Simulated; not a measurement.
**CH₅MoNO₂: trial inputs and their diagnosis**

3 inputs were typed for CH₅MoNO₂. Each is run as it stands; the log then has to tell whether the result can be used.

Computed with an electronic-structure code, Gaussian basis. Level: the settings change from run to run.

### Step 1. The molecule

The structure was relaxed beforehand with PBE0-D4 in a triple-zeta def2 set. Mo takes a core potential in def2 sets; no spin-orbit term is included.

SMILES `[CH3][Mo]([NH2])(=[O])=[O]`, 10 atoms, charge 0, spin multiplicity 1.

Atoms are counted from 1 here; the program's logs count them from 0.

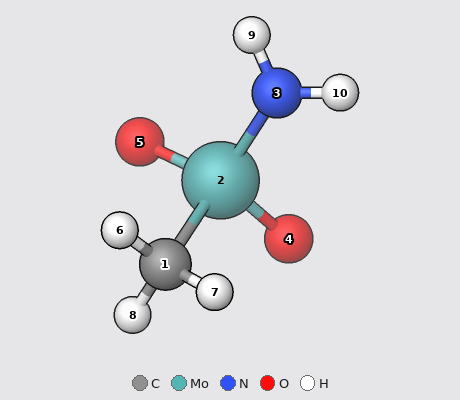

The geometry (carbon grey, molybdenum teal, nitrogen blue, oxygen red, hydrogen white); atoms are numbered from 1 in the order of the file.

### Step 2. Attempt 1

Input file in.yaml:

```yaml
crystal:
  periodic: [false, false, false]
  atoms:
    - {symbol: C, position_ang: [-2.888499, -0.460827, 0.016936]}
    - {symbol: Mo, position_ang: [0.752740, 0.709802, -1.094928]}
    - {symbol: N, position_ang: [3.067718, -0.370069, 1.488844]}
    - {symbol: O, position_ang: [1.310299, -0.713926, -3.878746]}
    - {symbol: O, position_ang: [0.612068, 3.873617, -1.335744]}
    - {symbol: H, position_ang: [-3.381003, 0.409454, 1.823201]}
    - {symbol: H, position_ang: [-2.936180, -2.516814, 0.199056]}
    - {symbol: H, position_ang: [-4.258752, 0.124283, -1.412497]}
    - {symbol: H, position_ang: [3.731733, 0.786802, 2.855245]}
    - {symbol: H, position_ang: [4.146723, -1.938886, 1.344304]}
basis:
  gaussian: {orbitals: def2-TZVP, fitting: {mean_field: def2-universal-jkfit}}
hamiltonian: {xc: {name: CAM-B3LYP}, dispersion: d3bjatm}
output: {forces: true}
```

Run with:

```console
> dft run in.yaml --threads 4 --pin off --events-out ev --progress --plain --max-ram 10444MiB
```

Output:

```text
Functional definition: CAM-B3LYP
  name "CAM-B3LYP"
  cite "Yanai, Tew & Handy, Chem. Phys. Lett. 393, 51 (2004) doi:10.1016/j.cplett.2004.06.011"
  cite "Iikura, Tsuneda, Yanai & Hirao, J. Chem. Phys. 115, 3540 (2001) doi:10.1063/1.1383587"
  cite "Becke, Phys. Rev. A 38, 3098 (1988) doi:10.1103/PhysRevA.38.3098"
  cite "Lee, Yang & Parr, Phys. Rev. B 37, 785 (1988) doi:10.1103/PhysRevB.37.785"
  cite "Vosko, Wilk & Nusair, Can. J. Phys. 58, 1200 (1980) doi:10.1139/p80-159"
  parameter alpha = 0.19
  parameter beta = 0.46
  parameter omega = 0.33/bohr
  parameter ac = 0.81
  # Exact exchange under (alpha + beta erf(omega r))/r, Becke's under what is left of 1/r.
  exchange = (1 - alpha - beta)*b88_x + beta*b88_x_sr(omega) + alpha*exact_x + beta*exact_x_lr(omega)
  correlation = (1 - ac)*vwn5_c + ac*lyp_c
651 factors; integrals over basis functions are off by at most 1.2e0 eV
651 factors; integrals over basis functions are off by at most 1.9e-5 eV
mean field evaluation 1: about -8388.3532 eV, gradient 1.6e2 eV
mean field evaluation 2: about -6942.5124 eV, gradient 6.9e2 eV
mean field evaluation 4: about -7806.6748 eV, gradient 4.2e2 eV
mean field evaluation 8: about -8511.0528 eV, gradient 2.0e1 eV
mean field evaluation 16: about -8513.1059 eV, gradient 1.4e0 eV
mean field evaluation 32: about -8513.2202 eV, gradient 4.0e-2 eV
mean field evaluation 64: about -8513.2178 eV, gradient 1.5e-1 eV
mean field evaluation 96: about -8513.2056 eV, gradient 8.2e-1 eV
mean field -8513.22056427 eV, -312.8550852687 hartree, gradient 6.1e-8 eV, S^2 0.000000; 6 other end points of the search recorded, 0 dependent functions left out
the calculation of the forces begins
reference -8513.22077978 eV, -312.8550931887 hartree; 24, 24 occupied and 170, 170 virtual orbitals, 651 factors
Total energy: -8513.38401884 eV, -312.8610921135 hartree
Atom 0 at    -2.888499    -0.460827     0.016936 Å, force    -1.942791    -0.569800     0.494601 eV/Å
Atom 1 at     0.752740     0.709802    -1.094928 Å, force     0.154271     0.357804    -0.603092 eV/Å
Atom 2 at     3.067718    -0.370069     1.488844 Å, force     2.365720    -0.557712     1.655924 eV/Å
Atom 3 at     1.310299    -0.713926    -3.878746 Å, force    -0.291897     0.744023     1.534111 eV/Å
Atom 4 at     0.612068     3.873617    -1.335744 Å, force     0.083089    -1.719614     0.168471 eV/Å
Atom 5 at    -3.381003     0.409454     1.823201 Å, force     0.693354    -1.416017    -2.833999 eV/Å
Atom 6 at    -2.936180    -2.516814     0.199056 Å, force    -0.013381     3.233092    -0.253649 eV/Å
Atom 7 at    -4.258752     0.124283    -1.412497 Å, force     2.075412    -0.963157     2.303637 eV/Å
Atom 8 at     3.731733     0.786802     2.855245 Å, force    -1.096064    -2.613907    -2.929041 eV/Å
Atom 9 at     4.146723    -1.938886     1.344304 Å, force    -2.027713     3.505288     0.463038 eV/Å
Dipole moment:     0.267590    -0.202973     0.439653 e Å
```

It took 29 s on 4 threads of AMD EPYC 9R14, shared host; peak memory 0.46 GiB.

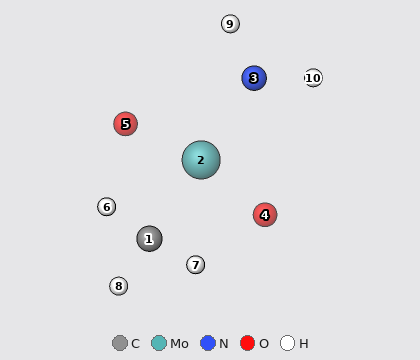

The geometry of this input.

Diagnosis: The run converged, but a converged run isn't a right one. The coordinates are in bohr but typed as ångström. The shortest distance is 1.91 Å (N3–H9), against 1.01 Å in the relaxed molecule. Its energy is no property of the relaxed molecule. To mend it, take the coordinates from the file in ångström.

### Step 3. Attempt 2

Input file in.yaml:

```yaml
crystal:
  periodic: [false, false, false]
  atoms:
    - {symbol: C, position_ang: [-1.528527, -0.243859, 0.008962]}
    - {symbol: Mo, position_ang: [0.398333, 0.375611, -0.579411]}
    - {symbol: N, position_ang: [1.623366, -0.195832, 0.787862]}
    - {symbol: O, position_ang: [0.693380, -0.377793, -2.052543]}
    - {symbol: O, position_ang: [0.323892, 2.049829, -0.706845]}
    - {symbol: H, position_ang: [-1.789149, 0.216674, 0.964796]}
    - {symbol: H, position_ang: [-1.553759, -1.331840, 0.105336]}
    - {symbol: H, position_ang: [-2.253633, 0.065768, -0.747461]}
    - {symbol: H, position_ang: [1.974748, 0.416358, 1.510930]}
    - {symbol: H, position_ang: [2.194351, -1.026014, 0.711375]}
basis:
  gaussian: {orbitals: def2-TZVPD}
total_charge: -3
magnetization: {spin_polarized: true, initial_magnetization: 1}
hamiltonian: {xc: {name: wB97M-V}}
output: {forces: true}
```

The command is unchanged.

Output:

```text
Functional definition: wB97M-V
  name "wB97M-V"
  cite "Mardirossian & Head-Gordon, J. Chem. Phys. 144, 214110 (2016) doi:10.1063/1.4952647"
  cite "Becke, J. Chem. Phys. 107, 8554 (1997) doi:10.1063/1.475007"
  cite "Vydrov & Van Voorhis, J. Chem. Phys. 133, 244103 (2010) doi:10.1063/1.3521275"
  # Of w^i u^j: cxij and so on, Table III.
  parameter omega = 0.3/bohr
  parameter cx = 0.15
  parameter cx01 = 1.007
  parameter cx10 = 0.259
  parameter css00 = 0.443
  parameter css04 = -1.437
  parameter css10 = -4.535
  parameter css20 = -3.390
  parameter css43 = 4.278
  parameter cos00 = 1.000
  parameter cos10 = 1.358
  parameter cos20 = 2.924
  parameter cos21 = -8.812
  parameter cos60 = -1.390
  parameter cos61 = 9.142
  parameter b = 6.0
  parameter c = 0.01
  gx(w, u) = 1 - cx + cx01*u + cx10*w
  gss(w, u) = css00 + css04*u^4 + css10*w + css20*w^2 + css43*w^4*u^3
  gos(w, u) = cos00 + cos10*w + (cos20 + cos21*u)*w^2 + (cos60 + cos61*u)*w^6
  exchange = spin_sum(e_x_unif_sr(omega)*gx(b97_w, b97_u_x)) + cx*exact_x_sr(omega) + exact_x_lr(omega)
  correlation = spin_sum(e_c_pw_mod_same_spin*gss(b97_w, b97_u_same))
      + integral(e_c_pw_mod_opposite_spin*gos(b97_w_opposite, b97_u_opposite)) + vv10(b, c)
1311 factors; their error is unknown
449 factors; integrals over basis functions are off by at most 2.2e-5 eV
mean field evaluation 1: about -8525.0150 eV, gradient 6.3e1 eV
mean field evaluation 2: about -8420.2147 eV, gradient 1.9e2 eV
mean field evaluation 4: about -8542.6503 eV, gradient 3.0e1 eV
mean field evaluation 8: about -8547.8550 eV, gradient 6.5e-1 eV
mean field evaluation 16: about -8547.8956 eV, gradient 3.1e-1 eV
mean field evaluation 32: about -8548.1641 eV, gradient 4.5e-5 eV
a density is far from that of the atoms, so the factors are made again for it
1812 factors; integrals over basis functions are off by at most 1.1e-3 eV
465 factors; integrals over basis functions are off by at most 2.1e-5 eV
Error: SIGTERM received: run cancelled behind 59 evaluations of the mean field
```

Run time: 91 s. Hardware: 4 threads of AMD EPYC 9R14, shared host.

What is wrong: The run hit its time limit. The charge is far from anything that the molecule holds. The typed spin has to follow the charge. It asks for charge -3; the species has 0. To mend it, type the charge that the molecule really has.

### Step 4. Attempt 3

Input file in.yaml:

```yaml
crystal:
  periodic: [false, false, false]
  atoms:
    - {symbol: C, position_ang: [-1.528527, -0.243859, 0.008962]}
    - {symbol: Mo, position_ang: [0.398333, 0.375611, -0.579411]}
    - {symbol: N, position_ang: [1.623366, -0.195832, 0.787862]}
    - {symbol: O, position_ang: [0.693380, -0.377793, -2.052543]}
    - {symbol: O, position_ang: [0.323892, 2.049829, -0.706845]}
    - {symbol: H, position_ang: [-1.789149, 0.216674, 0.964796]}
    - {symbol: H, position_ang: [-1.553759, -1.331840, 0.105336]}
    - {symbol: H, position_ang: [-2.253633, 0.065768, -0.747461]}
    - {symbol: H, position_ang: [1.974748, 0.416358, 1.510930]}
    - {symbol: H, position_ang: [2.194351, -1.026014, 0.711375]}
basis:
  gaussian: {orbitals: def2-TZVPP, final_grid: {core_spheres: 1, valence_spheres: 1, degree: 3}}
hamiltonian: {xc: {name: r2SCAN}}
output: {forces: true}
```

Same command.

Output:

```text
Functional definition: r2SCAN
  name "r2SCAN"
  cite "Furness, Kaplan, Ning, Perdew & Sun, J. Phys. Chem. Lett. 11, 8208 (2020) doi:10.1021/acs.jpclett.0c02405"
  cite "Furness, Kaplan, Ning, Perdew & Sun, J. Phys. Chem. Lett. 11, 9248 (2020) doi:10.1021/acs.jpclett.0c03077"
  parent r2scan
  parameter k0 = 0.174
  parameter k1 = 0.065
  parameter a1 = 4.9479
  exchange = r2scan_x(k0 = k0, k1 = k1, a1 = a1)
  correlation = r2scan_c
1231 factors; their error is unknown
mean field evaluation 1: about -8536.8751 eV, gradient 1.2e2 eV
mean field evaluation 2: about -8331.9774 eV, gradient 3.4e2 eV
mean field evaluation 4: about -8558.8805 eV, gradient 4.9e1 eV
mean field evaluation 8: about -8563.2170 eV, gradient 8.2e-1 eV
mean field evaluation 16: about -9078.9748 eV, gradient 3.6e1 eV
a density is far from that of the atoms, so the factors are made again for it
2338 factors; integrals over basis functions are off by at most 1.4e-4 eV
mean field evaluation 32: about -7646.3260 eV, gradient 7.7e2 eV
mean field -9123.12424296 eV, -335.2686320529 hartree, gradient 2.0e-5 eV, S^2 0.000000; 0 other end points of the search recorded, 0 dependent functions left out
the calculation of the forces begins
reference -9123.12429530 eV, -335.2686339767 hartree; 24, 24 occupied and 226, 226 virtual orbitals, 2338 factors
Total energy: -9123.12429530 eV, -335.2686339767 hartree
Atom 0 at    -1.528527    -0.243859     0.008962 Å, force    25.374552    28.746390   -42.512948 eV/Å
Atom 1 at     0.398333     0.375611    -0.579411 Å, force    -3.923497     8.870994   -10.664994 eV/Å
Atom 2 at     1.623366    -0.195832     0.787862 Å, force   -66.581633    -3.918276    -4.504220 eV/Å
Atom 3 at     0.693380    -0.377793    -2.052543 Å, force     2.032179   -11.927977    18.102582 eV/Å
Atom 4 at     0.323892     2.049829    -0.706845 Å, force     2.618253   -26.350751    28.687076 eV/Å
Atom 5 at    -1.789149     0.216674     0.964796 Å, force    -7.351593    -9.575164    18.133947 eV/Å
Atom 6 at    -1.553759    -1.331840     0.105336 Å, force    -7.305927   -10.470212    17.892060 eV/Å
Atom 7 at    -2.253633     0.065768    -0.747461 Å, force     9.711939     3.774050    -3.830772 eV/Å
Atom 8 at     1.974748     0.416358     1.510930 Å, force    25.735357    -9.967433   -22.235645 eV/Å
Atom 9 at     2.194351    -1.026014     0.711375 Å, force    19.690371    30.818380     0.932914 eV/Å
Dipole moment:     0.119819     1.073948    -3.313343 e Å
```

It took 10 s on 4 threads of AMD EPYC 9R14, shared host; peak memory 0.8 GiB.

What is wrong: It ended without an error, which proves nothing about the input. The integration grid is far too coarse. Its energy carries the error of the grid. Fix: drop final_grid and take the default grid.

### Step 5. How the tries ended

| attempt | level | ended | cause | time |
| --- | --- | --- | --- | --- |
| 1 | CAM-B3LYP/def2-TZVP | converged | the coordinates are in bohr but typed as ångström | 29 s |
| 2 | wB97M-V/def2-TZVPD | timeout | the charge is far from anything that the molecule holds | 91 s |
| 3 | r2SCAN/def2-TZVPP | converged | the integration grid is far too coarse | 10 s |

In words: 2 converged, 1 timeout. The dangerous case is the input that converges on a wrong geometry, charge, spin, basis or grid: often only a look at the input shows it.
